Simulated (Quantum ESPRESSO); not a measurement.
## Energy of KCl along an even scaling of the cell

System: KCl (Pm-3m, 2 atoms in the cell).
Method: Kohn-Sham DFT of a periodic cell, r2SCAN, SG15 PBE 1.2, no spin polarisation (Quantum ESPRESSO 7.5).

The 7 runs differ only in the geometry, by an even scaling of the cell at fixed fractional positions. The structure derives from a Materials Project entry.

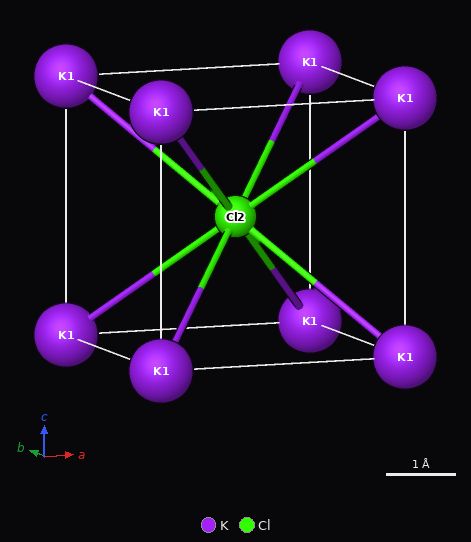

Figure 1. The structure of run 4 (ball-and-stick view of the cell of the calculation, seen slightly off an axis; atoms are numbered from 1 in the order of the input). An atom can appear more than once, as a periodic image.

### Input of run 4
```
&CONTROL
  calculation = 'scf'
  prefix = 'pwscf'
  outdir = './tmp'
  pseudo_dir = './pseudo'
  tstress = .true.
  disk_io = 'nowf'
/
&SYSTEM
  ibrav = 0
  nat = 2
  ntyp = 2
  ecutwfc = 70
  nbnd = 14
  input_dft = 'r2scan'
  occupations = 'smearing'
  smearing = 'fd'
  degauss = 0.00367493
  nosym = .true.
  nr1 = 40
  nr2 = 40
  nr3 = 40
/
&ELECTRONS
  conv_thr = 1d-08
  electron_maxstep = 120
  mixing_beta = 0.5
/
ATOMIC_SPECIES
K     39.0983 K_ONCV_PBE-1.2.upf
Cl    35.4500 Cl_ONCV_PBE-1.2.upf
CELL_PARAMETERS angstrom
   3.8391960000    0.0000000000    0.0000000000
   0.0000000000    3.8391960000    0.0000000000
   0.0000000000    0.0000000000    3.8391960000
ATOMIC_POSITIONS crystal
K      0.0000000000    0.0000000000    0.0000000000
Cl     0.5000000000    0.5000000000    0.5000000000
K_POINTS automatic
5 5 5 0 0 0
```

Command:
```bash
OMP_NUM_THREADS=1 mpirun -n 4 pw.x -nk 2 -in pw.in > pw.out
```

Run 6 differs from it as follows:
```diff
-   3.8391960000    0.0000000000    0.0000000000
-   0.0000000000    3.8391960000    0.0000000000
-   0.0000000000    0.0000000000    3.8391960000
+   3.8897175305    0.0000000000    0.0000000000
+   0.0000000000    3.8897175305    0.0000000000
+   0.0000000000    0.0000000000    3.8897175305
```

### Results, with one run withheld

```csv
run,volume per atom (Å³),"free energy per atom, from the lowest run given (meV)",pressure (GPa),gap on the mesh (eV)
1,26.596,0.00,0.13,5.78
2,27.162,0.36,−0.34,5.68
3,27.728,2.28,−0.76,5.58
4,28.294,5.59,−1.13,5.49
5,28.860,10.11,−1.45,5.40
6,29.426,?,?,?
7,29.991,22.25,−1.98,5.25
```

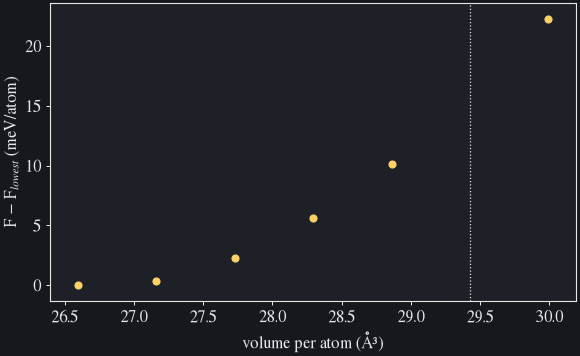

Figure 2. Free energy per atom of the runs given; the dotted line marks run 6.

What should run 6 give?

A cubic polynomial in V^(−2/3) (the Birch–Murnaghan form), fitted to the 6 runs given, misses them by under 0.01 meV per atom. With x = V^(−2/3) − 0.10827 Å⁻², it reads F = 4.123 − 2367 x + 3.2941e+05 x² + 1.345e+06 x³ (meV per atom). At run 6 it gives 15.71 meV per atom, and the run itself gives 15.71. The slope of the fit gives a pressure −dF/dV of −1.73 GPa there, and the run prints −1.73 GPa. The fit has its minimum at 26.755 Å³ per atom, where V d²F/dV² gives 22.9 GPa: the bulk modulus at this level, since symmetry fixes the shape and the positions. The gap on the mesh goes, without turning, from 5.78 eV in run 1 to 5.25 eV in run 7; run 6 has 5.32 eV. These are gaps of this functional on this mesh, which can miss the band edges; they aren't the measured gap.

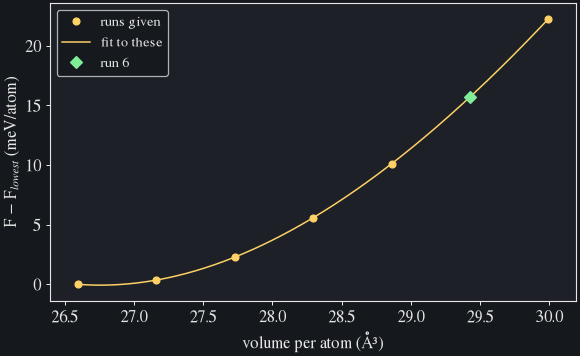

Figure 3. The fit and the withheld run.

### Some lines of the output (run 6)
```
[...]
     number of k points=    63  Fermi-Dirac smearing, width (Ry)=  0.0037
     total energy              =     -87.37887233 Ry
     total energy              =     -87.40184958 Ry
     total energy              =     -87.40556061 Ry
     total energy              =     -87.40620414 Ry
     total energy              =     -87.40623433 Ry
     total energy              =     -87.40624046 Ry
     total energy              =     -87.40624089 Ry
     total energy              =     -87.40624094 Ry
     the Fermi energy is     3.1778 ev
!    total energy              =     -87.40624095 Ry
     The total energy is F=E-TS. E is the sum of the following terms:
     Computing stress (Cartesian axis) and pressure
          total   stress  (Ry/bohr**3)                   (kbar)     P=      -17.34
```

Notes: Further notes kept with the run: potentials made for another functional; this file of Cl or I parts from the other sets. Points of doubt noted for this run: potentials made for another functional; this file of cl or i parts from the other sets.

Time and hardware: 7 timed runs behind this (r2SCAN single point; inputs of 2 atoms) took 38 to 57 s of wall time each (median 43 s), on 4 MPI ranks of AMD EPYC 7R43 (Zen 3). The hosts were shared with other jobs.
